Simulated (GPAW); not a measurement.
# Optical response of KI

KI in the cubic space group Fm3̄m; a = 7.066 Å. GPAW computed the response with LDA, in the random-phase approximation with local fields, on a mesh of 12 × 12 × 12 k-points, with Lorentzian lines of 0.20 eV full width, widened afterwards by a Gaussian of 0.39 eV to dampen the ripples of the k-mesh.

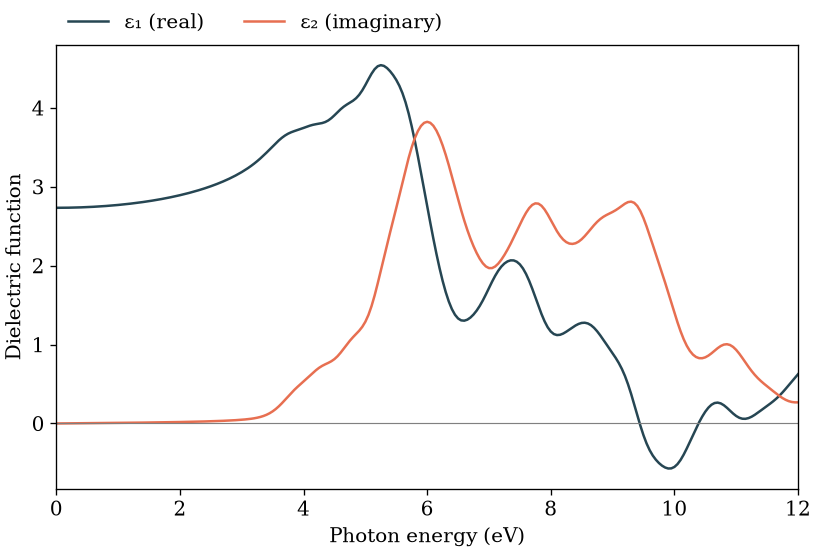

**What refractive index does the plot give for light well below the gap?** √2.73 = 1.65.

**At which photon energy is ε₂ largest?** At 6.0 eV.

Weak waves in the curves can still stem from the k-mesh. The attraction between electron and hole is left out; it would move strength to lower energies. Since LDA tends to underestimate gaps, a measured spectrum probably starts at higher energy, and what the run absorbs below the true gap is an error of the functional. Spin–orbit coupling, sizeable for I, isn't included.

Measured cost of this study's runs, whether or not they are used above (GPAW, LDA, KI, 2 atoms, cutoff 250 eV), all on 1 thread of Arm Neoverse V2, shared host:

| run | k-mesh | local-field cutoff | wall time |
| --- | --- | --- | --- |
| SCF | 6×6×6 | – | 2.7 s |
| states at fixed density | 12×12×12 | – | 66 s |
| dielectric function | 12×12×12 | 60 eV | 15 s |

Each time is that of one step. Some steps read the files of earlier runs, which need not all be listed here.
